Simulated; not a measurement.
# Angle-resolved view of the (211) face of bcc W (12-atom slab), part 2 of 3

How far below the vacuum do the levels of the (211) face of bcc W (12-atom slab) lie, and where along the normal do they sit? Spin–orbit coupling is left out of the bands unless a step names it.

DFT, PBEsol, plane-wave PAW, default files, scalar-relativistic.

So far: The starting structure; Relaxation.

### 3. Bands by layer

This is the main run. States are solved along the surface zone's path and weighed by where they lie along the normal, since photoemission sees the top layers.

Contents of input.yaml:

```yaml
crystal:
  lattice:
    - [5.2480446539, 0.0, 0.0]
    - [-6.6793295595, 2.3372784635, 0.0]
    - [0.0, 0.0, 30.2117721058]
  atoms:
    - { symbol: W, position: [0.1121500885, 0.1121500885, 0.7286857443] }
    - { symbol: W, position: [0.7578724953, 0.2578724953, 0.6927035806] }
    - { symbol: W, position: [0.408802294, 0.408802294, 0.6495194529] }
    - { symbol: W, position: [0.0781142233, 0.5781142233, 0.6071964909] }
    - { symbol: W, position: [0.75, 0.75, 0.564146152] }
    - { symbol: W, position: [0.416666667, 0.916666667, 0.521382051] }
    - { symbol: W, position: [0.083333333, 0.083333333, 0.478617949] }
    - { symbol: W, position: [0.75, 0.25, 0.435853848] }
    - { symbol: W, position: [0.4218857767, 0.4218857767, 0.3928035091] }
    - { symbol: W, position: [0.091197706, 0.591197706, 0.3504805471] }
    - { symbol: W, position: [0.7421275047, 0.7421275047, 0.3072964194] }
    - { symbol: W, position: [0.3878499115, 0.8878499115, 0.2713142557] }
kpoints:
  mp_grid: { grid: [22, 22, 1] }
scf:
  occupations: { method: fermi_dirac, width: 0.05 }
  n_extra_bands: 12
hamiltonian:
  xc: pbesol
  pseudopotentials: { kind: paw }
output:
  forces: true
  write_potential: true
  volumetric_format: []
  efg: { contact_densities: true }
  dos:
    projected: true
    de: 0.05
    e_range: [-30, 12]
    method: { smearing: { sigma: 0.15, scheme: gaussian } }
  eigenstates:
    kpoints:
      - [0.5, 0.0, 0.0]
      - [0.45, 0.0, 0.0]
      - [0.4, 0.0, 0.0]
      - [0.35, 0.0, 0.0]
      - [0.3, 0.0, 0.0]
      - [0.25, 0.0, 0.0]
      # [... 28 more points ...]
      - [0.25, -0.25, 0.0]
      - [0.375, -0.375, 0.0]
    e_range: [-8.0, 4.0]
    unfold:
      supercell_matrix: [[1, 0, 0], [0, 1, 0], [0, 0, 1]]
      layers:
        axis: 3
        edges: [0.138916, 0.371642, 0.399671, 0.600329, 0.628357, 0.861083]
```

Run with:

```sh
> dft run input.yaml --threads 4 --pin off --max-ram 12288MiB --backend cpu --events-out ev --progress --plain --runs-dir out
```

Numbers of over 12 decimals in the logs are rounded to 6 here.

Log:

```text
[...]
W: output.efg is read without spin–orbit coupling, which moves field gradients at and beside such atoms by some per cent and up to a factor of two; PAW files take it under magnetization.noncollinear and magnetization.spin_orbit
[...]
Crystal: 12 atoms, lattice volume = 370.582 Å³
Basis set: ecut = 420 eV, 7287 PW (Γ), FFT grids on a1+a2, −2a1−a2, a3, exchange–correlation on 40×60×432 points (8 copies of the dense FFT grid, shifted against one another)
Bands: 96, of which v1, the nominal top of the filled ones, is band 84 counted from 1 (83 counted from 0)
Symmetry: 4 space group operations
[...]
k-points: 144 of 484
[...]
SCF iter   1: F=—  HF=-123073.053775 eV  |F-HF|=—  |Δ(HF+E_count)|=         —  Δρ=5.20e-3  dr2=5.22e-1  ethr=1.77e-3  ⟨swp⟩=9.4  Hψ=67405  notcnv=0  defer=14
[...]
SCF iter   8: F=-123073.023803 eV  HF=-123073.023803 eV  |F-HF|=3.41e-8  |Δ(HF+E_count)|=   1.18e-7  Δρ=2.09e-6  dr2=5.82e-8  ethr=5.95e-11  ⟨swp⟩=20.9  Hψ=127444  notcnv=0
SCF 1 converged in 8 iterations: F = -123073.023803 eV  dr2 = 5.82e-8
[...]
NSCF: frozen V_eff on 36 k-points
[...]
SCF converged after 8 iterations
Free energy (F): -123073.023803 eV
[...]
Internal energy: -123072.968150 eV  (E = F + TS)
E sigma→0 (E₀):  -123072.995976 eV
Entropy (-TS):   -0.055653 eV (-4.638 meV/atom)
Fermi energy:    9.402821 eV
[...]
--- Forces (eV/Å), atoms counted from 1 ---
  atom   1  W     -0.00798616     0.01304135    -0.00712034
  atom   2  W      0.00609168    -0.00994768     0.00430990
  atom   3  W      0.00660720    -0.01078951    -0.01490370
  atom   4  W     -0.00471114     0.00769326     0.01470577
  atom   5  W      0.02718151    -0.04438723    -0.43421731
  atom   6  W     -0.07587274     0.12389966    -0.04474923
  atom   7  W      0.07587274    -0.12389966     0.04474923
  atom   8  W     -0.02718151     0.04438723     0.43421731
  atom   9  W      0.00471114    -0.00769326    -0.01470577
  atom  10  W     -0.00660720     0.01078951     0.01490370
  atom  11  W     -0.00609168     0.00994768    -0.00430990
  atom  12  W      0.00798616    -0.01304135     0.00712034
  max |Σ_I F_I| component: 2.17e-17 eV/Å
--- PAW observables at the nuclei: V_zz in 10²¹ V/m², potentials from the cell's mean, atoms counted from 1 ---
  atom   1  W  V_zz =   +35.060091   η = 0.1577   by run symmetry: allowed
            electrostatic potential = -14805.413324 V   contact ρ = 8811033.266808 e/Å³
  atom   2  W  V_zz =   +14.395510   η = 0.5354   by run symmetry: allowed
            electrostatic potential = -14805.393959 V   contact ρ = 8810992.129658 e/Å³
  atom   3  W  V_zz =    -8.080587   η = 0.4840   by run symmetry: allowed
            electrostatic potential = -14805.336639 V   contact ρ = 8810990.969267 e/Å³
  atom   4  W  V_zz =    +4.372361   η = 0.2917   by run symmetry: allowed
            electrostatic potential = -14805.357148 V   contact ρ = 8810974.912412 e/Å³
  atom   5  W  V_zz =    +1.565937   η = 0.1846   by run symmetry: allowed
            electrostatic potential = -14805.317041 V   contact ρ = 8810976.060085 e/Å³
  atom   6  W  V_zz =    +1.352251   η = 0.4364   by run symmetry: allowed
            electrostatic potential = -14805.293292 V   contact ρ = 8810976.648050 e/Å³
  atom   7  W  V_zz =    +1.352251   η = 0.4364   by run symmetry: allowed
            electrostatic potential = -14805.293292 V   contact ρ = 8810976.648050 e/Å³
  atom   8  W  V_zz =    +1.565937   η = 0.1846   by run symmetry: allowed
            electrostatic potential = -14805.317041 V   contact ρ = 8810976.060085 e/Å³
  atom   9  W  V_zz =    +4.372361   η = 0.2917   by run symmetry: allowed
            electrostatic potential = -14805.357148 V   contact ρ = 8810974.912412 e/Å³
  atom  10  W  V_zz =    -8.080587   η = 0.4840   by run symmetry: allowed
            electrostatic potential = -14805.336639 V   contact ρ = 8810990.969267 e/Å³
  atom  11  W  V_zz =   +14.395510   η = 0.5354   by run symmetry: allowed
            electrostatic potential = -14805.393959 V   contact ρ = 8810992.129658 e/Å³
  atom  12  W  V_zz =   +35.060091   η = 0.1577   by run symmetry: allowed
            electrostatic potential = -14805.413324 V   contact ρ = 8811033.266808 e/Å³
--- Band table (eV; the first three rows and the last of 144) ---
  k-point 0: bands = [... 80 lower, 8.2917, 8.4316, 8.5132, 8.6048, 9.0676, 9.2959, 9.7612, 10.5152, ... 8 higher]
  k-point 1: bands = [... 80 lower, 8.2941, 8.4346, 8.5153, 8.6346, 9.0742, 9.1402, 9.7540, 10.1553, ... 8 higher]
  k-point 2: bands = [... 80 lower, 8.2989, 8.4216, 8.5110, 8.7959, 8.8090, 9.1286, 9.6717, 9.7836, ... 8 higher]
  k-point 143: bands = [... 80 lower, 8.7164, 8.7164, 9.5939, 9.5939, 10.7230, 10.7230, 10.7547, 10.7547, ... 8 higher]
```

Elapsed: 2.4 min, on 4 threads of Arm Neoverse V1, shared host; peak memory 3.2 GiB.

This step gave:

- free energy: -123073.0238 eV
- energy at zero smearing: -123072.9960 eV
- smearing term TS: 0.05565 eV
- Fermi energy: 9.403 eV
- zero of energy: Fermi level
- share of occupied states in no projected shell: 0.0218 of the occupied states in the window
- DOS at the Fermi level: 6.812 states/eV/cell

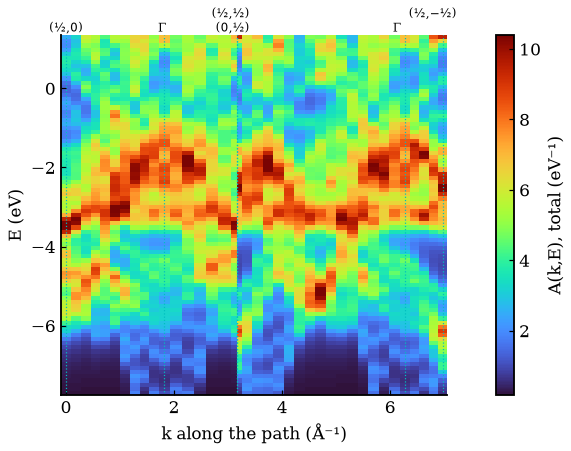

A(k,E), total over k along the path and E. Zero: Fermi level.

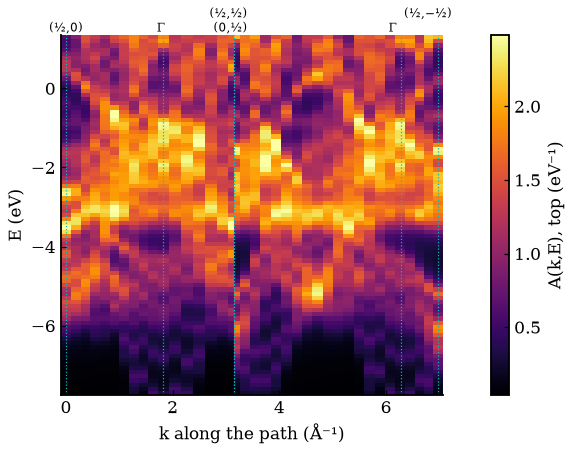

A(k,E), top over k along the path and E. Zero: Fermi level.

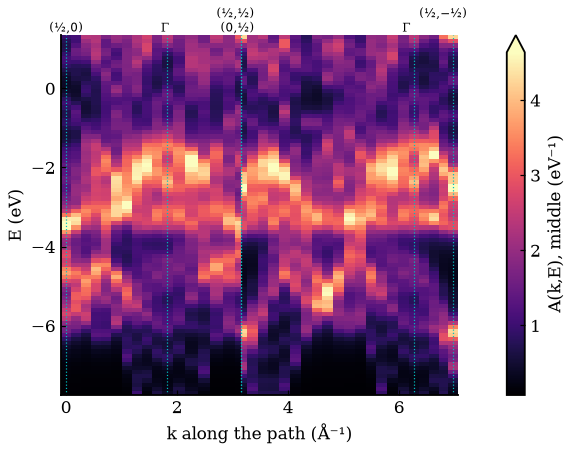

A(k,E), middle over k along the path and E. Zero: Fermi level.

Peaks of A(k,E) at the labelled points: for each region the eleven nearest the zero at most, each over 6 % of that point's highest, and the highest may be left out; weight and spread sum the levels within three half widths or 0.3 eV, so near peaks share levels. Peaks of the spectral function, the first 40 of 141 rows:

| point | weight on | E (eV) | A (1/eV) | weight near the peak | rms spread of levels (eV) |
| --- | --- | --- | --- | --- | --- |
| (½,0) | total | -4.7 | 7.576 | 8 | 0.288 |
| (½,0) | total | -4.2 | 6.968 | 7 | 0.347 |
| (½,0) | total | -3.48 | 11.52 | 9 | 0.194 |
| (½,0) | total | -2.66 | 6.764 | 5 | 0.206 |
| (½,0) | total | -1.94 | 3.757 | 4 | 0.295 |
| (½,0) | total | -1.66 | 4.01 | 3 | 0.176 |
| (½,0) | total | -0.88 | 2.501 | 2 | 0.25 |
| (½,0) | total | -0.38 | 2.408 | 2 | 0.25 |
| (½,0) | total | 0.66 | 3.815 | 3 | 0.163 |
| (½,0) | top | -5.4 | 1.466 | 1.743 | 0.349 |
| (½,0) | top | -4.8 | 1.692 | 1.844 | 0.375 |
| (½,0) | top | -4.2 | 1.61 | 1.569 | 0.379 |
| (½,0) | top | -3.5 | 2.563 | 1.923 | 0.208 |
| (½,0) | top | -2.64 | 2.483 | 1.726 | 0.161 |
| (½,0) | top | -1.64 | 1.262 | 0.912 | 0.165 |
| (½,0) | top | -0.88 | 0.688 | 0.508 | 0.25 |
| (½,0) | top | -0.38 | 0.623 | 0.508 | 0.25 |
| (½,0) | top | 0.62 | 1.253 | 1.069 | 0.165 |
| (½,0) | middle | -4.64 | 3.734 | 3.62 | 0.266 |
| (½,0) | middle | -4.22 | 2.874 | 3.082 | 0.289 |
| (½,0) | middle | -3.42 | 4.955 | 3.909 | 0.175 |
| (½,0) | middle | -2.3 | 1.521 | 1.317 | 0.281 |
| (½,0) | middle | -1.96 | 1.428 | 1.479 | 0.293 |
| (½,0) | middle | -0.86 | 0.882 | 0.824 | 0.248 |
| (½,0) | middle | -0.38 | 1.002 | 0.824 | 0.248 |
| (½,0) | middle | 0.74 | 1.064 | 0.646 | 0.127 |
| Γ | total | -5.76 | 3.274 | 3 | 0.218 |
| Γ | total | -4.86 | 4.052 | 5 | 0.287 |
| Γ | total | -4.34 | 4.666 | 4 | 0.225 |
| Γ | total | -3.06 | 7.355 | 8 | 0.311 |
| Γ | total | -2.34 | 8.838 | 9 | 0.253 |
| Γ | total | -2.04 | 8.699 | 11 | 0.358 |
| Γ | total | -1.38 | 8.59 | 11 | 0.368 |
| Γ | total | -0.32 | 3.767 | 4 | 0.323 |
| Γ | total | 0.34 | 2.837 | 2 | 0.233 |
| Γ | total | 1.24 | 7.02 | 6 | 0.193 |
| Γ | top | -6.8 | 0.494 | 0.249 | 0 |
| Γ | top | -5.58 | 0.853 | 0.929 | 0.353 |
| Γ | top | -4.88 | 1.122 | 1.333 | 0.286 |
| Γ | top | -4.34 | 1.178 | 1.072 | 0.233 |

The DOS has structure finer than the step of the table below, so its rows give means over 1 eV, whole bins alone (the curve runs from -11.2 to 1.07 eV). Peaks (eV: height): total -4.8: 12.7, -3.1: 20.7, -2.0: 16.8; W 5d -4.8: 10.4, -3.1: 19.6, -2.0: 14.8; W 6s -6.0: 2.52, -1.9: 1.37; W 6p* -3.1: 0.454, -1.9: 0.732, -0.7: 0.678, 0.4: 0.687.

* holds the states left over by the projection beside any projected weight of its own. The DOS by E, zero at the Fermi level; means over each step; values in states/eV/cell:

| E (eV) | total | W 5d | W 6s | W 6p* |
| --- | --- | --- | --- | --- |
| -10 | 0.00700 | 0 | 0.00695 | 4.2e-5 |
| -9 | 0.422 | 0.00401 | 0.411 | 0.00634 |
| -8 | 0.935 | 0.0447 | 0.865 | 0.0252 |
| -7 | 1.72 | 0.280 | 1.38 | 0.0551 |
| -6 | 5.82 | 3.41 | 2.29 | 0.113 |
| -5 | 10.6 | 8.43 | 1.94 | 0.192 |
| -4 | 7.78 | 6.94 | 0.673 | 0.166 |
| -3 | 16.8 | 15.8 | 0.561 | 0.378 |
| -2 | 15.6 | 13.8 | 1.18 | 0.646 |
| -1 | 9.17 | 7.73 | 0.829 | 0.602 |
| 0 | 7.15 | 5.90 | 0.653 | 0.594 |

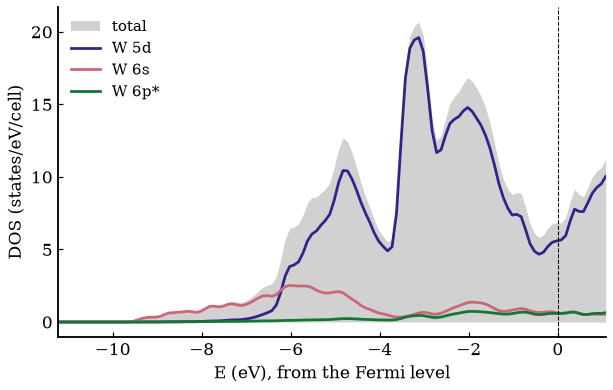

DOS against E.

Sums over each group's atoms; a table of it gives point samples, which can step over narrow peaks. DOS of the group against E, zero at the Fermi level; 7 of 10 lines; values in states/eV:

| E (eV) | other layers: W 5d | middle: W 5d | other layers: W 6s | layer 1: W 5d | layer 2: W 5d | layer 3: W 5d | middle: W 6s |
| --- | --- | --- | --- | --- | --- | --- | --- |
| -10 | 0 | 0 | 0 | 0 | 0 | 0 | 0 |
| -9 | 0.00130 | 2.4e-4 | 0.216 | 2.2e-4 | 2.5e-4 | 2.1e-4 | 0.0952 |
| -8 | 0.0204 | 0.00842 | 0.499 | 0.00241 | 0.00328 | 0.00273 | 0.140 |
| -7 | 0.132 | 0.0400 | 0.708 | 0.0114 | 0.0155 | 0.0172 | 0.235 |
| -6 | 2.25 | 0.854 | 1.49 | 0.103 | 0.182 | 0.337 | 0.463 |
| -5 | 5.12 | 1.57 | 1.15 | 0.415 | 0.626 | 1.05 | 0.361 |
| -4 | 3.26 | 0.771 | 0.338 | 0.291 | 0.620 | 0.586 | 0.0464 |
| -3 | 10.4 | 2.81 | 0.354 | 1.33 | 1.59 | 1.51 | 0.0429 |
| -2 | 8.47 | 2.81 | 0.739 | 1.25 | 1.11 | 0.967 | 0.303 |
| -1 | 4.38 | 0.721 | 0.475 | 1.26 | 0.737 | 0.397 | 0.0845 |
| 0 | 3.17 | 0.761 | 0.332 | 0.789 | 0.535 | 0.334 | 0.0347 |
| 1 | 5.54 | 1.67 | 0.294 | 0.910 | 0.823 | 0.747 | 0.0536 |

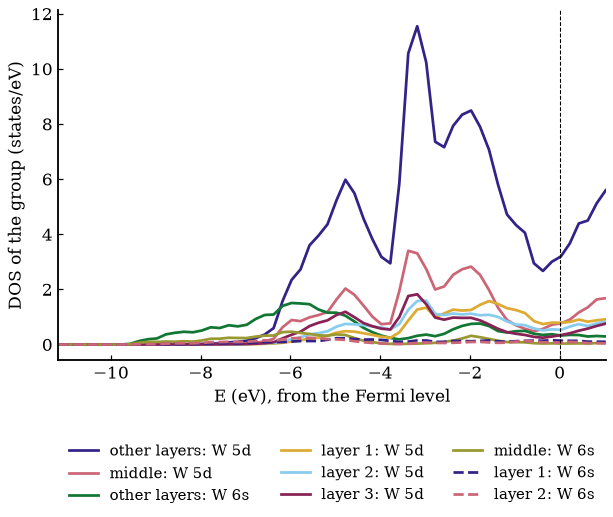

DOS of the group against E.

This run's widths, added to any smearing of the DOS itself: Gaussian 0.6 eV, Lorentzian 0.2 eV plus 0.08 an eV of depth. The intensity by binding energy, zero at the Fermi level; values in % of the maximum within 13 eV:

| binding energy (eV) | 21.2 eV | 40.8 eV | 150 eV | 1486.7 eV | 9251.7 eV |
| --- | --- | --- | --- | --- | --- |
| -1 | 3.14 | 3.25 | 3.33 | 2.93 | 2.95 |
| 0 | 28.9 | 32.6 | 32.4 | 25.2 | 24.7 |
| 1 | 74.4 | 84.5 | 81.6 | 64.3 | 62.1 |
| 2 | 99.2 | 97.7 | 99.3 | 95.9 | 96.6 |
| 3 | 99.6 | 89.1 | 94.6 | 99.9 | 99.9 |
| 4 | 54.4 | 44.8 | 52.3 | 56.9 | 59.3 |
| 5 | 47.3 | 36.7 | 46.9 | 52.1 | 58.8 |
| 6 | 21.3 | 15.3 | 23.2 | 25.7 | 33.8 |
| 7 | 5.86 | 4.46 | 8.65 | 7.81 | 13.1 |
| 8 | 2.34 | 1.88 | 4.20 | 3.38 | 6.67 |
| 9 | 1.26 | 1.03 | 2.09 | 1.76 | 3.44 |
| 10 | 0.808 | 0.673 | 1.04 | 0.978 | 1.50 |
| 11 | 0.578 | 0.486 | 0.668 | 0.656 | 0.877 |

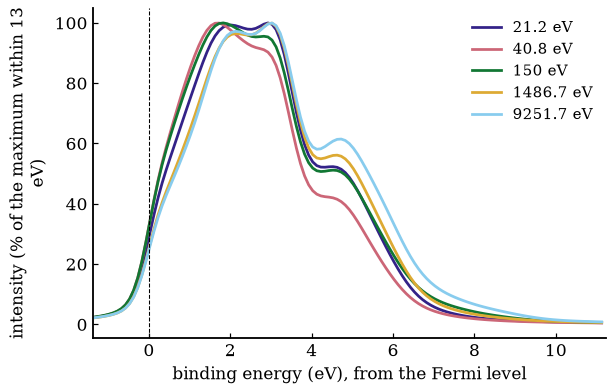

Intensity against binding energy.

Maxima picked by a test of local sharpness, so broad peaks and shoulders can be missing; peaks within 0.45 eV of a curve's cut are left out. Valence peaks, by row:

| photon energy (eV) | binding energy (eV) | height (% of the maximum within 13 eV) | main shell | its share (%) |
| --- | --- | --- | --- | --- |
| 21.2 | 2.95 | 100 | W 5d | 99.84 |
| 21.2 | 2 | 99.29 | W 5d | 99.75 |
| 40.8 | 1.7 | 100 | W 5d | 99.83 |
| 150 | 4.55 | 51.16 | W 5d | 87.91 |
| 150 | 1.8 | 100 | W 5d | 94.91 |
| 1487 | 4.6 | 56.16 | W 5d | 96.66 |
| 1487 | 3 | 100 | W 5d | 98.91 |
| 1487 | 2.15 | 96.47 | W 5d | 98.39 |
| 9252 | 4.7 | 61.51 | W 5d | 86.74 |
| 9252 | 3 | 100 | W 5d | 95.86 |
| 9252 | 2.15 | 97.2 | W 5d | 93.52 |

(Part 2 of 3 ends here.)

[Logs are printed without paths, hosts, clocks, repeated set-up lines and the standing remarks that a program may print on its own settings, such as how far it seeks lower states.]

[Hosts, paths, dates, database ids (printed as entryN), source tags and the programs' standing remarks are cut or masked in the printed files.]

[Maps of the electrostatic potential energy from the program leave out the sawtooth potential of an applied field or a dipole correction, so their vacuum need not be flat; work functions include it.]
